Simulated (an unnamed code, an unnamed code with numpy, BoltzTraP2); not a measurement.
# Carriers in LiHF2

Wanted: the gap, valleys, effective masses and constant-relaxation-time transport of LiHF2.

Calculated with the unnamed code; DFT LDA, scalar-relativistic, plane waves, PAW.

### Step 1. The starting structure

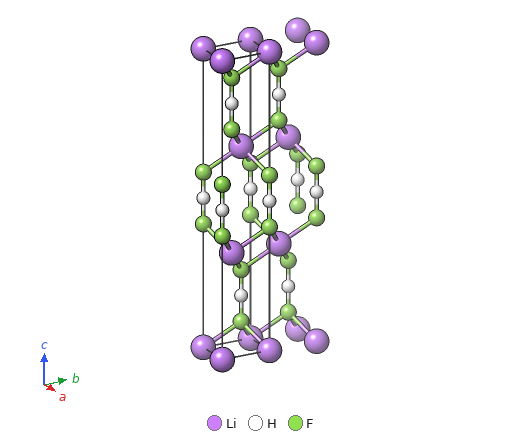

The starting structure, seen slightly off an axis (lithium purple, hydrogen white, fluorine green). 1×2×1 cells are drawn. This picture shows the conventional cell, with its axes. Bonds to atoms that aren't drawn are left out. Some periodic images of atoms are drawn too.

### Step 2. A first look on a coarse mesh

A cheap first run: it tells metal from semiconductor and sets the mesh and the occupations of what follows.

The input, input.yaml:

```yaml
crystal:
  lattice:
    - [1.466984, 0.846963, 4.366689]
    - [-1.466984, 0.846963, 4.366689]
    - [0.0, -1.693927, 4.366689]
  atoms:
    - { symbol: Li, position: [1.0, 0.0, 0.0] }
    - { symbol: H, position: [0.5, 0.5, 0.5] }
    - { symbol: F, position: [0.413302, 0.413302, 0.413302] }
    - { symbol: F, position: [0.586698, 0.586698, 0.586698] }
kpoints:
  mp_grid: { grid: [9, 9, 9] }
hamiltonian:
  xc: lda
scf:
  occupations: { method: gaussian, width: 0.1 }
output:
  forces: true
  stress: true
  eigenvalues: true
```

On the command line:

```bash
$ dft run input.yaml --threads 2 --pin off --max-ram 5120MiB --backend cpu --events-out ev --progress --plain --runs-dir out
```

The runs that follow: relaxing the structure; tight relaxation; band mesh and path; locating the extrema; curvature at the band edges; boltzmann transport at constant relaxation time; boltzTraP2; another input tried; A request that does not fit.

Before running: what should come out for the valence-band maximum?

LiHF2 has an indirect gap of 8.26 eV at this level, from k = (0.38, 0.44, 0.44) to Γ, with conductivity masses of 0.77 mₑ (from the curvature) for electrons and 3.7 mₑ for holes. The conduction valley is nearly isotropic. At 1e20 cm⁻³ and 300 K the power factor over τ is larger for holes, by a factor of 3.4; equal relaxation times are assumed, which favours heavy bands.

| Item | Value |
| --- | --- |
| gap | 8.255 eV, indirect |
| valence-band maximum | k = (0.38, 0.44, 0.44) |
| conduction-band minimum | Γ |
| electron masses (mₑ) | 0.752, 0.753, 0.807 |
| hole masses (mₑ) | 1.89, 3.8, 39.1 |
| hole valleys | 6 |
| Seebeck coefficient at 300 K, n-type 1e19 cm⁻³ (x, y, z) | -264, -264, -263 µV/K |
| Seebeck coefficient at 300 K, p-type 1e19 cm⁻³ (x, y, z) | 598, 598, 609 µV/K |

Between 1e17 and 1e18 cm⁻³ the Seebeck coefficient of holes falls by 198 µV/K, the (k/e) ln 10 = 198 µV/K a decade of a non-degenerate gas. Holes in wide-gap halides tend to trap themselves and hop, and such crystals are hard to dope, so the p-type rows are formal. Semilocal functionals usually give gaps that are too small, and light masses that are too light along with them. A valley off the symmetry points is so flat that its masses mean little at room temperature. Heavy hole masses rest on level differences of a few meV, which the changing plane-wave count disturbs at this cutoff; they can be off by a quarter.

Measured cost of this study's runs, whether or not they are used above (LDA, LiHF2, 4 atoms), all on 2 threads of Arm Neoverse V2, shared host:

| program | run | k-mesh | cutoff | dense mesh | runs | wall time |
| --- | --- | --- | --- | --- | --- | --- |
| unnamed code | SCF | 9×9×9 | 420 eV | – | 1 | 1.1 s |
| unnamed code | cell relaxation | 9×9×9 | 420 eV | – | 2 | 4.2 to 11 s each |
| unnamed code | SCF, dense-mesh levels and bands, from a saved state | 9×9×9 | 420 eV | 15×15×15 | 1 | 4.5 s |
| unnamed code | SCF and states at listed k-points, from a saved state | 9×9×9 | 420 eV | – | 3 | 1.4 to 2.1 s each |
| BoltzTraP2 | BoltzTraP2 interpolation and integration | – | – | 15×15×15 | 1 | 5.4 s |
| unnamed code | DFPT phonons and electron-phonon coupling (ended with an error) | 10×10×10 | – | – | 1 | 0.02 s |
| unnamed code | phonons (ended with an error) | 10×10×10 | – | – | 1 | 0.07 s |

[Launcher and loader lines and one remark on files are left out of these logs.]

[Logs are printed without paths, hosts, clocks, repeated set-up lines and the standing remarks that a program may print on its own settings, such as how far it seeks lower states.]

[Hosts, paths, dates, database ids (printed as entryN), source tags and the programs' standing remarks are cut or masked in the printed files.]
